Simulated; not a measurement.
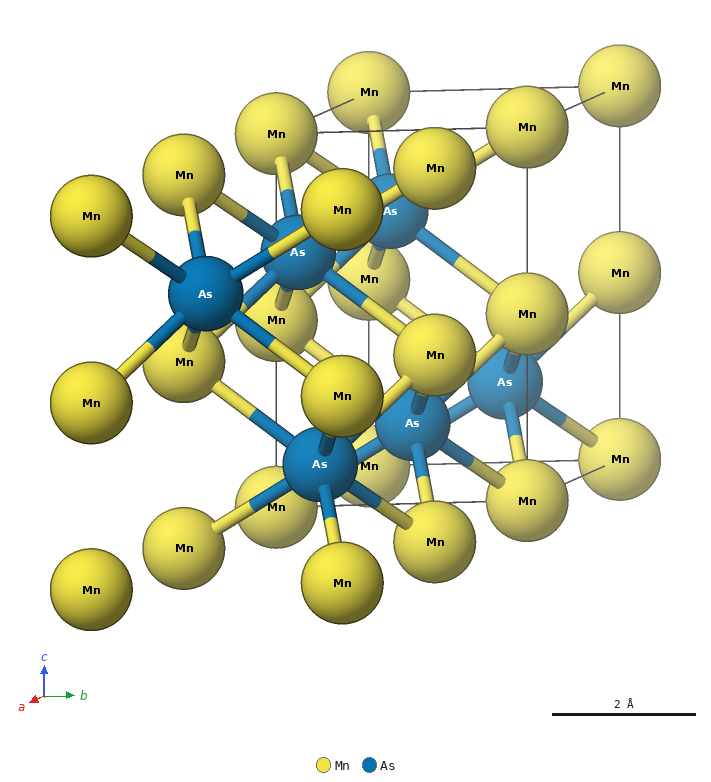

*The structure as given in the input (ball-and-stick view of the cell of the calculation, repeated 3 × 1 × 1, seen slightly off an axis).*

**Phonon calculation of MnAs (part 1 of 2)**

- system: MnAs (P6₃/mmc, 4 atoms in the cell)
- method: DFT, PBEsol, plane waves, PAW, spin-polarised

The structure derives from an entry of the Crystallography Open Database. Figures and captions count atoms from 1; the log counts them from 0 in places.

### Input file
```yaml
crystal:
  lattice:
    - [3.55281986593, 0.0, 0.0]
    - [-1.77640993297, 3.07683225897, 0.0]
    - [0.0, 0.0, 5.30947525706]
  atoms:
    - { symbol: Mn, position: [0.0, 0.0, 0.0], spin: 2.4 }
    - { symbol: Mn, position: [0.0, 0.0, 0.5], spin: 2.4 }
    - { symbol: As, position: [0.333333333333, 0.666666666667, 0.25] }
    - { symbol: As, position: [0.666666666667, 0.333333333333, 0.75] }
magnetization:
  spin_polarized: true
kpoints:
  mp_grid: { grid: [10, 10, 6] }
scf:
  occupations: { method: fermi_dirac, width: 0.1 }
hamiltonian:
  xc: pbesol
  pseudopotentials: { kind: paw }
phonons:
  supercell: [1, 1, 1]
basis:
  ecutrho_ratio: 4
```

Machine: 2 threads of Arm Neoverse V1, 24 GiB of memory available, shared host.

Command:
```bash
dft run input.yaml --threads 2 --pin off --max-ram 8192MiB --backend cpu --events-out ev --progress --plain --runs-dir out
```

### Log
```
Engine: dft, aarch64-unknown-linux-gnu
Pseudopotentials: kind: paw
Pseudopotential: Mn, paw, valence charge 15, recommended cutoff 420 eV (normal), Mn.paw
Pseudopotential: As, paw, valence charge 15, recommended cutoff 420 eV (normal), As.paw
Functional definition: PBEsol
  exchange = pbesol_x
  correlation = pbesol_c
Crystal: 4 atoms, lattice volume = 58.040 Å³
Basis set: ecut = 420 eV, 1139 PW (Γ), exchange–correlation on 48×48×72 points (8 copies of the dense FFT grid, shifted against one another)
Bands: 39, of which v1, the nominal top of the filled ones, is band 30 counted from 1 (29 counted from 0)
Symmetry: 24 space group operations
Space group: P63/mmc (ITA 194), of the structure as read, at distance tolerance 3.9e-5 Å
Magnetic group: BNS 194.263 (UNI 1493), of the structure as read, at distance tolerance 3.9e-5 Å
k-points: 56 of 600
Non-local potential: Mn, projectors of the file, l = 0: 3, l = 1: 2, l = 2: 3, l = 3: 1
Non-local potential: As, projectors of the file, l = 0: 2, l = 1: 2, l = 2: 3, l = 3: 1
PAW form: soft (Blöchl's): semilocal exchange-correlation on the pseudo side does not see the compensation charge
PAW frozen core: Mn, regenerated for the run's functional, and the local potential with it (the file was generated under x = pbe(κ = 0.804, μ = 0.2195149727645171), c = pbe(β = 0.06672455060314922))
PAW frozen core: As, regenerated for the run's functional, and the local potential with it (the file was generated under x = pbe(κ = 0.804, μ = 0.2195149727645171), c = pbe(β = 0.06672455060314922))
PAW one-centre angular grid: Mn, 590 points (default); XC on 64 Gauss nodes
PAW one-centre angular grid: As, 590 points (default); XC on 64 Gauss nodes
Initial density: superposition of atomic densities (chi_scale 0.1, normalization cell)
Starting moments: Σ|m| = 4.8 μB on 2 of 4 sites
Initial wavefunctions: pseudopotential atomic-orbital guess
Functional: x = pbesol(κ = 0.804, μ = 0.12345679012345678), c = pbesol(β = 0.046)
SCF 1 converged in 14 iterations: F = -17364.491760 eV  dr2 = 9.34e-9
  greatest PAW one-centre occupation: 1.001 electrons in one spin orbital (limit 2), on the Mn atom at site 0 (counted from 0), in its partial waves of l = 1
a single point of the input's cell can leave the moments in the input for a lower state (scf.lower_state_search): this run first made a single point of its cell. This run's own SCFs start from the density of the state that the single point found, with the moments in the input. The single point stayed on the moments in the input.
Initial density: read from a saved state, or passed on in memory by an earlier SCF of this step, an earlier step, the calling program or the single point that the run made first
Stability of the state it starts from, as read at its close in the collinear treatment: not read negative (Ritz values of 1 − χ₀K, real part plus size of imaginary part, from 1.1 to 1.2, by its mixing steps under the symmetry group of the SCF that read it); its run was given moments
Starting moments: Σ|m| = 4.8 μB on 2 of 4 sites; this step starts from the density that it was given
iter 1 solved again at ethr=3.00e-8 eV; its pass at ethr=3.10e-3 eV (dr2=1.80e-5 eV) is discarded
SCF iter   1: F=—  HF=-17364.491761 eV  |F-HF|=—  |Δ(HF+E_count)|=         —  Δρ=8.15e-7 (↑6.85e-7 ↓8.15e-7)  dr2=1.06e-10  dr2_m=2.62e-10  M=4.659 μB ∫|m|=5.161 μB  β_m=0.65  ethr=3.00e-8  ⟨swp⟩=3.1  Hψ=27193  notcnv=0
eigensolver tolerance schedule: the retry pair's looser diagonalisation over-reported the residual by 169985.44 of it (diagonalisation noise at an unbounded share of the residual, at the tolerance the schedule requests for it); recorded, not acted on — ethr = c·dr2/N_el stays at c = 1.0e-1
preconditioner: auto → none  [metal: Δε(μ)=0.029 eV  Ē_g=8.016 eV  σ=0.100 eV  W_gap=0.07  n_scr=2 (ndim 8)  ℏωp=23.9 eV  f_vac=0.000  D(μ)=3.13/eV (n_scr^D=22)]
SCF iter   2: F=—  HF=-17364.491760 eV  |F-HF|=—  |Δ(HF+E_count)|=   5.16e-7  Δρ=7.23e-7 (↑3.24e-7 ↓7.23e-7)  dr2=5.03e-10  dr2_m=2.80e-11  M=4.659 μB ∫|m|=5.161 μB  β_m=0.65  ethr=1.00e-12  ⟨swp⟩=3.0  Hψ=10990  notcnv=0
SCF iter   3: F=—  HF=-17364.491760 eV  |F-HF|=—  |Δ(HF+E_count)|=  6.11e-10  Δρ=1.21e-6 (↑1.21e-6 ↓4.99e-7)  dr2=2.17e-10  dr2_m=3.75e-10  M=4.659 μB ∫|m|=5.161 μB  β_m=0.59  ethr=1.00e-12  ⟨swp⟩=2.0  Hψ=7943  notcnv=0
SCF iter   4: F=—  HF=-17364.491760 eV  |F-HF|=—  |Δ(HF+E_count)|=  2.15e-10  Δρ=9.95e-7 (↑9.95e-7 ↓2.29e-7)  dr2=2.87e-10  dr2_m=1.73e-10  M=4.659 μB ∫|m|=5.161 μB  β_m=0.79  ethr=1.00e-12  ⟨swp⟩=1.8  Hψ=5146  notcnv=0
SCF iter   5: F=—  HF=-17364.491760 eV  |F-HF|=—  |Δ(HF+E_count)|=  1.13e-10  Δρ=3.24e-8 (↑2.58e-8 ↓3.24e-8)  dr2=5.00e-13  dr2_m=1.48e-13  M=4.659 μB ∫|m|=5.161 μB  β_m=0.80  ethr=1.00e-12  ⟨swp⟩=2.0  Hψ=4831  notcnv=0
SCF iter   6: F=-17364.491760 eV  HF=-17364.491760 eV  |F-HF|=1.09e-11  |Δ(HF+E_count)|=  7.28e-12  Δρ=8.74e-8 (↑3.54e-8 ↓8.74e-8)  dr2=1.00e-11  dr2_m=5.33e-13  M=4.659 μB ∫|m|=5.161 μB  ethr=1.00e-12  ⟨swp⟩=2.3  Hψ=12617  notcnv=0
SCF 2 converged in 6 iterations: F = -17364.491760 eV  dr2 = 1.00e-11
Symmetry: 2 space group operations
k-points: 172 of 600 (time reversal used)
Initial density: handed on by an earlier stage of this run
Initial wavefunctions: those handed on with the density
iter 1 solved again at ethr=2.75e-8 eV; its pass at ethr=3.10e-3 eV (dr2=1.65e-5 eV) is discarded
SCF iter   1: F=—  HF=-17364.491734 eV  |F-HF|=—  |Δ(HF+E_count)|=         —  Δρ=9.50e-5 (↑9.50e-5 ↓9.33e-5)  dr2=2.68e-5  dr2_m=8.54e-8  M=4.659 μB ∫|m|=5.161 μB  β_m=0.30  ethr=2.75e-8  ⟨swp⟩=2.0  Hψ=54910  notcnv=0  defer=11
preconditioner: auto → Kerker (q_TF=auto, 2.743 Å⁻¹)  [metal: Δε(μ)=0.027 eV  Ē_g=8.016 eV  σ=0.100 eV  W_gap=0.07  n_scr=22 (ndim 8)  ℏωp=23.9 eV  f_vac=0.000  D(μ)=3.13/eV (n_scr^D=22)]
spin=Collinear: Kerker preconditioning applied to the charge; magnetization (m = ρ↑ − ρ↓) channel mixes plain (no charge-response kernel on spin).
SCF iter   2: F=—  HF=-17364.491734 eV  |F-HF|=—  |Δ(HF+E_count)|=   8.07e-9  Δρ=7.27e-5 (↑7.27e-5 ↓7.11e-5)  dr2=1.74e-5  dr2_m=4.71e-8  M=4.659 μB ∫|m|=5.161 μB  β_m=0.65  ethr=2.75e-8  ⟨swp⟩=1.0  Hψ=13210  notcnv=0  defer=11
SCF iter   3: F=—  HF=-17364.491726 eV  |F-HF|=—  |Δ(HF+E_count)|=   8.12e-6  Δρ=1.07e-5 (↑1.03e-5 ↓1.07e-5)  dr2=2.44e-7  dr2_m=1.63e-9  M=4.659 μB ∫|m|=5.161 μB  β_m=0.67  ethr=2.75e-8  ⟨swp⟩=2.0  Hψ=17340  notcnv=0  defer=11
SCF iter   4: F=—  HF=-17364.491730 eV  |F-HF|=—  |Δ(HF+E_count)|=   4.42e-6  Δρ=1.91e-5 (↑1.48e-5 ↓1.91e-5)  dr2=8.30e-7  dr2_m=4.18e-9  M=4.659 μB ∫|m|=5.161 μB  β_m=0.67  ethr=4.07e-10  ⟨swp⟩=2.0  Hψ=20948  notcnv=0  defer=11
SCF iter   5: F=—  HF=-17364.491730 eV  |F-HF|=—  |Δ(HF+E_count)|=   3.21e-9  Δρ=1.79e-5 (↑1.37e-5 ↓1.79e-5)  dr2=7.31e-7  dr2_m=3.60e-9  M=4.659 μB ∫|m|=5.161 μB  β_m=0.53  ethr=4.07e-10  ⟨swp⟩=2.0  Hψ=15848  notcnv=0  defer=11
SCF iter   6: F=—  HF=-17364.491730 eV  |F-HF|=—  |Δ(HF+E_count)|=   3.05e-8  Δρ=7.23e-6 (↑5.58e-6 ↓7.23e-6)  dr2=1.25e-7  dr2_m=5.98e-10  M=4.659 μB ∫|m|=5.161 μB  β_m=0.69  ethr=4.07e-10  ⟨swp⟩=1.0  Hψ=13210  notcnv=0  defer=11
SCF iter   7: F=—  HF=-17364.491730 eV  |F-HF|=—  |Δ(HF+E_count)|=   7.01e-9  Δρ=1.82e-6 (↑1.50e-6 ↓1.82e-6)  dr2=8.93e-9  dr2_m=3.43e-11  M=4.659 μB ∫|m|=5.161 μB  β_m=0.80  ethr=2.08e-10  ⟨swp⟩=1.0  Hψ=13210  notcnv=0  defer=11
SCF iter   8: F=—  HF=-17364.491730 eV  |F-HF|=—  |Δ(HF+E_count)|=  3.17e-10  Δρ=1.24e-6 (↑1.24e-6 ↓1.00e-6)  dr2=2.63e-9  dr2_m=1.01e-11  M=4.659 μB ∫|m|=5.161 μB  β_m=0.59  ethr=1.49e-11  ⟨swp⟩=2.0  Hψ=14862  notcnv=0  defer=11
SCF iter   9: F=—  HF=-17364.491730 eV  |F-HF|=—  |Δ(HF+E_count)|=  4.26e-10  Δρ=1.73e-7 (↑1.58e-7 ↓1.73e-7)  dr2=7.87e-11  dr2_m=2.66e-13  M=4.659 μB ∫|m|=5.161 μB  β_m=0.80  ethr=4.39e-12  ⟨swp⟩=2.0  Hψ=15136  notcnv=0  defer=11
SCF iter  10: F=—  HF=-17364.491730 eV  |F-HF|=—  |Δ(HF+E_count)|=  7.28e-12  Δρ=8.67e-8 (↑7.24e-8 ↓8.67e-8)  dr2=1.77e-11  dr2_m=8.10e-14  M=4.659 μB ∫|m|=5.161 μB  β_m=0.90  ethr=1.00e-12  ⟨swp⟩=1.0  Hψ=13210  notcnv=0  defer=11
SCF iter  11: F=-17364.491730 eV  HF=-17364.491730 eV  |F-HF|=0.00e0  |Δ(HF+E_count)|=  7.28e-12  Δρ=2.54e-8 (↑2.24e-8 ↓2.54e-8)  dr2=1.76e-12  dr2_m=4.34e-15  M=4.659 μB ∫|m|=5.161 μB  ethr=1.00e-12  ⟨swp⟩=4.5  Hψ=47524  notcnv=0
SCF 3 converged in 11 iterations: F = -17364.491730 eV  dr2 = 1.76e-12
k-points: 208 of 600 (time reversal used)
iter 1 solved again at ethr=7.40e-9 eV; its pass at ethr=3.10e-3 eV (dr2=4.44e-6 eV) is discarded
```

Run time: the run behind this took 1.8 min of wall time on 2 threads of Arm Neoverse V1. The machine was shared with other jobs. The program was a development build.
